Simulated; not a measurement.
## Single-point calculation of CaMn₂As₂ (part 1 of 2)

CaMn₂As₂ (P-3m1, 10 atoms in the cell), computed with DFT PBE, scalar-relativistic, plane waves, PAW, spin-polarised.

The structure derives from a Materials Project entry. It belongs to a series of runs on one base structure; here: ferromagnetic, doubled cell. Figures and captions count atoms from 1; the log counts them from 0 in places.

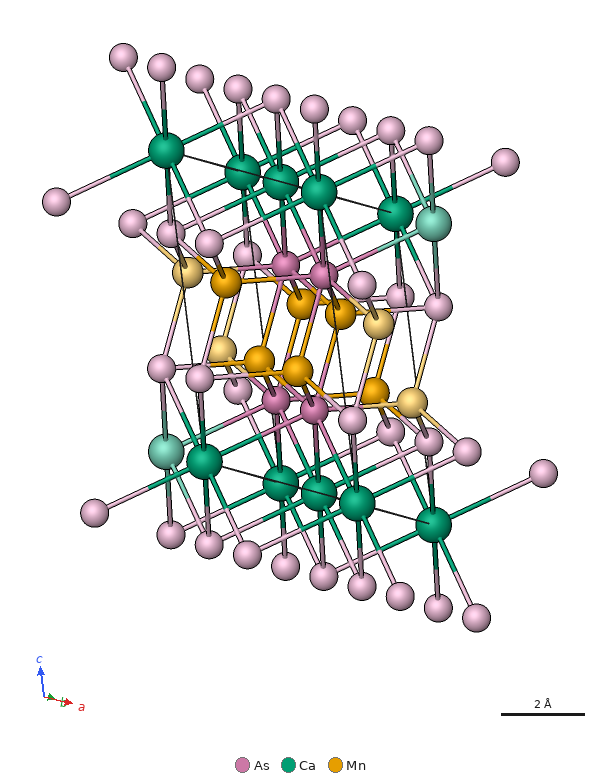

**Figure 1.** The input geometry (ball-and-stick view of the reduced cell, seen at an oblique angle; neighbours outside the cell are drawn fainter). An atom can appear more than once, as a periodic image. Near neighbours in the periodic cell (some may lie outside the picture): As has 3 Ca at 2.98 Å and 4 Mn at 2.41 to 2.43 Å; Ca has 6 As at 2.98 Å; Mn has 4 As at 2.41 to 2.43 Å.

## Input
```yaml
crystal:
  lattice:
    - [3.9819458255, 0.0, 0.0]
    - [-1.9909729128, 3.4484662413, 7.0011555583]
    - [0.0, 0.0, 14.0023111167]
  atoms:
    - { symbol: As, position: [0.6666666667, 0.3333333333, 0.1976655819] }
    - { symbol: As, position: [0.3333333333, 0.6666666667, 0.8023344181] }
    - { symbol: Ca, position: [0.0, 0.0, 0.0] }
    - { symbol: Mn, position: [0.3333333333, 0.6666666667, 0.9741507021], spin: 3.5 }
    - { symbol: Mn, position: [0.6666666667, 0.3333333333, 0.0258492979], spin: 3.5 }
    - { symbol: As, position: [0.6666666667, 0.3333333333, 0.6976655819] }
    - { symbol: As, position: [0.3333333333, 0.6666666667, 0.3023344181] }
    - { symbol: Ca, position: [0.0, 0.0, 0.5] }
    - { symbol: Mn, position: [0.3333333333, 0.6666666667, 0.4741507021], spin: 3.5 }
    - { symbol: Mn, position: [0.6666666667, 0.3333333333, 0.5258492979], spin: 3.5 }
basis:
  ecutwfc: 420
  ecutrho_ratio: 4
kpoints:
  mp_grid: { grid: [8, 8, 8] }
hamiltonian:
  xc: pbe
scf:
  occupations: { method: gaussian, width: 0.05 }
output:
  forces: true
  stress: true
  eigenvalues: true
  populations: true
magnetization:
  spin_polarized: true
```

Run on 4 threads of Arm Neoverse V1, 24 GiB of memory available, shared host.

Launch command:
```bash
dft run input.yaml --threads 4 --pin off --max-ram 7168MiB --backend cpu --events-out ev --progress --plain --runs-dir out
```

## What the program printed
```
basis.fft_grid_basis auto: the FFT boxes are laid along the combinations [[1, 0, 0], [0, 1, 0], [-1, -2, 1]] of the cell's own vectors, 3.982, 8.054 and 6.897 Å long. The dense box has 27×54×48 points. Along the cell's own vectors, as sized, it would have 27×54×96, 2.00 times as many. Of the 8 symmetry operations that the crystal satisfies within crystal.symmetry.tolerance (time reversal apart; of a slab, those that keep its plane) the dense box along the cell's own vectors carries 4, and the one as laid loses 2 of those. basis.fft_grid_basis: typed keeps the cell's own vectors: state it where this run's energies or levels are differenced outside the engine with another run's, or held beside a run that keeps those vectors.
Engine: dft, aarch64-unknown-linux-gnu
Pseudopotentials: kind: paw
Pseudopotential: As, paw, valence charge 15, recommended cutoff 420 eV (normal), As.paw
Pseudopotential: Ca, paw, valence charge 10, recommended cutoff 420 eV (normal), Ca.paw
Pseudopotential: Mn, paw, valence charge 15, recommended cutoff 420 eV (normal), Mn.paw
Functional definition: PBE
  parameter kappa = 0.804
  parameter beta = 0.06672455060314922
  exchange = pbe_x(kappa = kappa, mu = beta*pi^2/3)
  correlation = pbe_c(beta = beta)
Crystal: 10 atoms, lattice volume = 192.274 Å³
Basis set: ecut = 420 eV, 3787 PW (Γ), FFT grids on a1, a2, −a1−2a2+a3, exchange–correlation on 54×108×96 points (8 copies of the dense FFT grid, shifted against one another)
Bands: 93, of which v1, the nominal top of the filled ones, is band 70 counted from 1 (69 counted from 0)
Symmetry: 8 space group operations
Space group: P-3m1 (ITA 164), of the structure as read, at distance tolerance 5.8e-5 Å
Magnetic group: BNS 164.85 (UNI 1315), of the structure as read, at distance tolerance 5.8e-5 Å
k-points: 150 of 512
Non-local potential: As, projectors of the file, l = 0: 2, l = 1: 2, l = 2: 3, l = 3: 1
Non-local potential: Ca, projectors of the file, l = 0: 3, l = 1: 2, l = 2: 2
Non-local potential: Mn, projectors of the file, l = 0: 3, l = 1: 2, l = 2: 3, l = 3: 1
PAW form: soft (Blöchl's): semilocal exchange-correlation on the pseudo side does not see the compensation charge
PAW one-centre angular grid: As, 590 points (default); XC on 64 Gauss nodes
PAW one-centre angular grid: Ca, 110 points (default); XC on 64 Gauss nodes
PAW one-centre angular grid: Mn, 590 points (default); XC on 64 Gauss nodes
Initial density: superposition of atomic densities (chi_scale 0.1, normalization cell, long waves kept (reshape's long-wave potential 0.10 eV rms))
Starting moments: Σ|m| = 14 μB on 4 of 10 sites
Initial wavefunctions: pseudopotential atomic-orbital guess
Functional: x = pbe(κ = 0.804, μ = 0.2195149727645171), c = pbe(β = 0.06672455060314922)
SCF iter   1: F=—  HF=-38657.341215 eV  |F-HF|=—  |Δ(HF+E_count)|=         —  Δρ=3.31e-2 (↑2.81e-2 ↓3.31e-2)  dr2=1.22e1  dr2_m=4.28e-1  M=11.689 μB ∫|m|=12.979 μB  β_m=0.30  ethr=3.10e-3  ⟨swp⟩=7.5  Hψ=115173  notcnv=0  defer=195
Mixer restart at iter 1: flushing history
preconditioner: auto → Kerker (q_TF=auto, 2.588 Å⁻¹)  [metal: Δε(μ)=0.000 eV  Ē_g=6.179 eV  σ=0.050 eV  W_gap=0.00  n_scr=62 (ndim 8)  ℏωp=19.3 eV  f_vac=0.000  D(μ)=14.28/eV (n_scr^D=170)]
spin=Collinear: Kerker preconditioning applied to the charge; magnetization (m = ρ↑ − ρ↓) channel mixes plain (no charge-response kernel on spin).
SCF iter   2: F=—  HF=-38657.004945 eV  |F-HF|=—  |Δ(HF+E_count)|=   3.36e-1  Δρ=2.99e-2 (↑2.08e-2 ↓2.99e-2)  dr2=5.17e0  dr2_m=5.51e-1  M=11.116 μB ∫|m|=12.432 μB  β_m=0.65  ethr=3.10e-3  ⟨swp⟩=2.1  Hψ=35210  notcnv=0  defer=3669
SCF iter   3: F=—  HF=-38658.370243 eV  |F-HF|=—  |Δ(HF+E_count)|=    1.37e0  Δρ=1.04e-2 (↑1.04e-2 ↓1.03e-2)  dr2=4.19e-1  dr2_m=1.26e-1  M=10.201 μB ∫|m|=11.513 μB  β_m=0.77  ethr=3.10e-3  ⟨swp⟩=3.0  Hψ=43183  notcnv=0  defer=3669
SCF iter   4: F=—  HF=-38658.292597 eV  |F-HF|=—  |Δ(HF+E_count)|=   7.76e-2  Δρ=5.39e-3 (↑5.39e-3 ↓2.35e-3)  dr2=2.05e-1  dr2_m=8.02e-3  M=10.223 μB ∫|m|=11.491 μB  β_m=0.70  ethr=3.00e-4  ⟨swp⟩=3.2  Hψ=58218  notcnv=0  defer=3748
SCF iter   5: F=—  HF=-38658.245135 eV  |F-HF|=—  |Δ(HF+E_count)|=         —  Δρ=4.15e-3 (↑4.15e-3 ↓2.02e-3)  dr2=4.76e-2  dr2_m=3.20e-3  M=10.155 μB ∫|m|=11.399 μB  β_m=0.70  ethr=1.46e-4  ⟨swp⟩=3.6  Hψ=53157  notcnv=0  defer=3748
Mixer restart at iter 5: flushing history
SCF iter   6: F=—  HF=-38658.262448 eV  |F-HF|=—  |Δ(HF+E_count)|=   1.73e-2  Δρ=2.00e-3 (↑2.00e-3 ↓8.66e-4)  dr2=1.58e-2  dr2_m=1.96e-3  M=10.246 μB ∫|m|=11.486 μB  β_m=0.64  ethr=3.40e-5  ⟨swp⟩=2.5  Hψ=51859  notcnv=0  defer=3748
SCF iter   7: F=—  HF=-38658.258391 eV  |F-HF|=—  |Δ(HF+E_count)|=   4.06e-3  Δρ=1.14e-3 (↑1.14e-3 ↓1.02e-3)  dr2=8.91e-3  dr2_m=2.55e-5  M=10.224 μB ∫|m|=11.458 μB  β_m=0.82  ethr=1.13e-5  ⟨swp⟩=2.0  Hψ=46497  notcnv=0  defer=3753
SCF iter   8: F=—  HF=-38658.261492 eV  |F-HF|=—  |Δ(HF+E_count)|=   3.10e-3  Δρ=3.46e-4 (↑3.26e-4 ↓3.46e-4)  dr2=1.55e-3  dr2_m=5.58e-6  M=10.252 μB ∫|m|=11.487 μB  β_m=0.91  ethr=6.36e-6  ⟨swp⟩=2.0  Hψ=37522  notcnv=0  defer=3751
SCF iter   9: F=—  HF=-38658.261766 eV  |F-HF|=—  |Δ(HF+E_count)|=   2.74e-4  Δρ=1.73e-4 (↑1.73e-4 ↓1.61e-4)  dr2=4.20e-4  dr2_m=8.21e-7  M=10.259 μB ∫|m|=11.493 μB  β_m=0.96  ethr=1.11e-6  ⟨swp⟩=2.0  Hψ=34615  notcnv=0  defer=3753
SCF iter  10: F=—  HF=-38658.261796 eV  |F-HF|=—  |Δ(HF+E_count)|=   3.03e-5  Δρ=7.96e-5 (↑7.96e-5 ↓4.13e-5)  dr2=2.84e-5  dr2_m=2.16e-6  M=10.257 μB ∫|m|=11.491 μB  β_m=0.93  ethr=3.00e-7  ⟨swp⟩=2.0  Hψ=34535  notcnv=0  defer=3753
SCF iter  11: F=—  HF=-38658.261806 eV  |F-HF|=—  |Δ(HF+E_count)|=   9.73e-6  Δρ=4.48e-5 (↑4.48e-5 ↓1.75e-5)  dr2=9.46e-6  dr2_m=4.06e-7  M=10.258 μB ∫|m|=11.491 μB  β_m=0.80  ethr=2.03e-8  ⟨swp⟩=2.0  Hψ=43217  notcnv=0  defer=3753
SCF iter  12: F=—  HF=-38658.261804 eV  |F-HF|=—  |Δ(HF+E_count)|=   1.90e-6  Δρ=1.58e-5 (↑1.58e-5 ↓8.60e-6)  dr2=1.80e-6  dr2_m=3.28e-8  M=10.258 μB ∫|m|=11.491 μB  β_m=0.83  ethr=6.75e-9  ⟨swp⟩=2.0  Hψ=43014  notcnv=0  defer=3754
SCF iter  13: F=—  HF=-38658.261804 eV  |F-HF|=—  |Δ(HF+E_count)|=   5.26e-8  Δρ=2.78e-6 (↑2.06e-6 ↓2.78e-6)  dr2=6.69e-8  dr2_m=2.38e-9  M=10.258 μB ∫|m|=11.491 μB  β_m=0.92  ethr=1.29e-9  ⟨swp⟩=2.0  Hψ=32238  notcnv=0  defer=3754
SCF iter  14: F=-38658.261804 eV  HF=-38658.261804 eV  |F-HF|=1.42e-8  |Δ(HF+E_count)|=   3.60e-8  Δρ=1.62e-6 (↑1.06e-6 ↓1.62e-6)  dr2=2.23e-8  dr2_m=2.64e-10  M=10.258 μB ∫|m|=11.491 μB  ethr=4.78e-11  ⟨swp⟩=8.8  Hψ=127510  notcnv=0
SCF 1 converged in 14 iterations: F = -38658.261804 eV  dr2 = 2.23e-8
  greatest PAW one-centre occupation: 1.001 electrons in one spin orbital (limit 2), on the Mn atom at site 9 (counted from 0), in its partial waves of l = 1
```

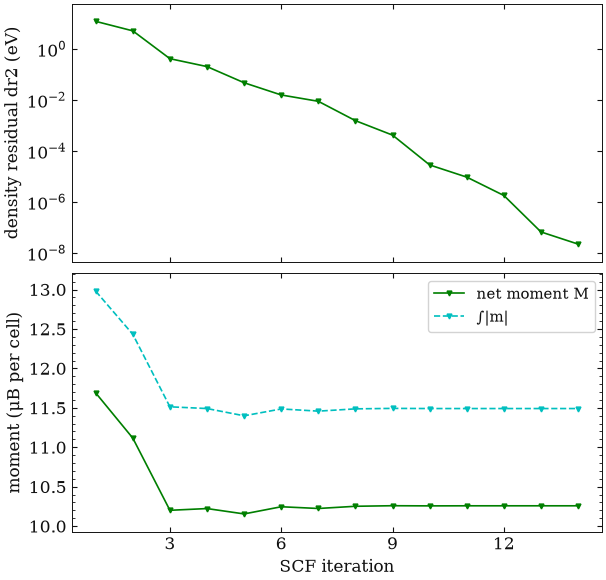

**Figure 2.** Convergence of the self-consistent field: density residual dr2 and magnetic moment against the SCF iteration. The residual falls at every step. The net moment goes from 11.7 to 10.3 μB per cell.

```
WARN: an SCF from antiferromagnetic starting moments (0.00, 0.00, 0.00, -3.50, 3.50, 0.00, 0.00, 0.00, -3.50, 3.50 Bohr magnetons, atom by atom) was not made, by what the run has read of turns of its moments that order reads lower: the deck asks for what bars it, or types moments that do (magnetization.spin_polarized, in the input reference, names some of the keys), or the run goes by scf.lower_state_search: light, the default, which as a rule tries one only behind a close that has lost an order of both signs, or on which an open d or half-filled 4f shell of a PAW file has lost a moment that was set nearer to Hund's than to what is left; or, under a Hubbard U, one that names an f shell that the input leaves bare beside given moments, or a larger moment for a shell of low spin that is given one. standard, with a start from the atoms, tries one behind each close (in a relaxation, ahead of its steps or at their end). To set out from that order, type those moments (crystal.atoms[].spin; where shells were raised to Hund's moment, beside crystal.symmetry.detect: false) under scf.lower_state_search: light. The bands of the close that named these starting moments, or of the one ahead of a search that led to it (under cold or Methfessel-Paxton smearing those of the Gaussian ahead of it) read a cost of -108.18 meV for the turn to them, carried on from a small turn (-108.18 by the pairs of d shells alone)
SCF converged after 14 iterations
Magnetization: 10.2580 μB (75.1290 up, 64.8710 down)
Absolute magnetization: 11.4848 μB (∫|ρ↑−ρ↓|, with the PAW one-centre terms)
Spin contamination: 0.3986 ħ² per cell (⟨S²⟩ above its minimum at these occupations)
Per-site moments (μB) at R_I (Å): [(-0.0885752681887296, 0.9924028386868549), (-0.08857526818872996, 0.9924028386868549), (-0.0036555936418153044, 1.230191847135966), (2.4742055964774416, 0.9924028386868549), (2.474205596477442, 0.9924028386868549), (-0.08857526818873021, 0.9924028386868549), (-0.08857526818872982, 0.9924028386868549), (-0.0036555936418153473, 1.230191847135966), (2.474205596477442, 0.9924028386868549), (2.4742055964774425, 0.9924028386868549)]
Free energy (F): -38658.261804 eV
Harris-Foulkes:  -38658.261804 eV  (|F-HF|=1.42e-8)
Internal energy: -38658.254150 eV  (E = F + TS)
E sigma→0 (E₀):  -38658.257977 eV
Entropy (-TS):   -0.007654 eV (-0.765 meV/atom)
Fermi energy:    11.372305 eV
--- Per-component energies (eV) ---
  E_band       = -2216.926023
  E_kinetic    = 2197.661416
  E_local      = -18912.822606  (includes V_loc(G=0)·N_el)
  E_nonlocal   = -1574.687429
  E_hartree    = 8866.538660
  E_xc         = -1048.242511
  E_vxc        = -1244.681227  (∫ρ·V_xc dr)
  E_paw        = -14269.718018  (= ΣΔE_a)
  E_vpaw       = -415.489559  (= ΣTr[D̂ρ^β])
  E_aug_tail   = -0.000022  (compensation charges beyond the density's cutoff)
  E_ewald      = -13916.983640
  E_smearing   = -0.007654  (= −TS)
  E_closure    = 0.000000  (closes the sum)
  Σ components = -38658.261804   (vs F -38658.261804, Δ=0.00e0)
```

Run time: the PBE single point behind this (10 atoms in its input) took 3.6 min of wall time on 4 threads of Arm Neoverse V1. The machine was shared, and the program was a development build.
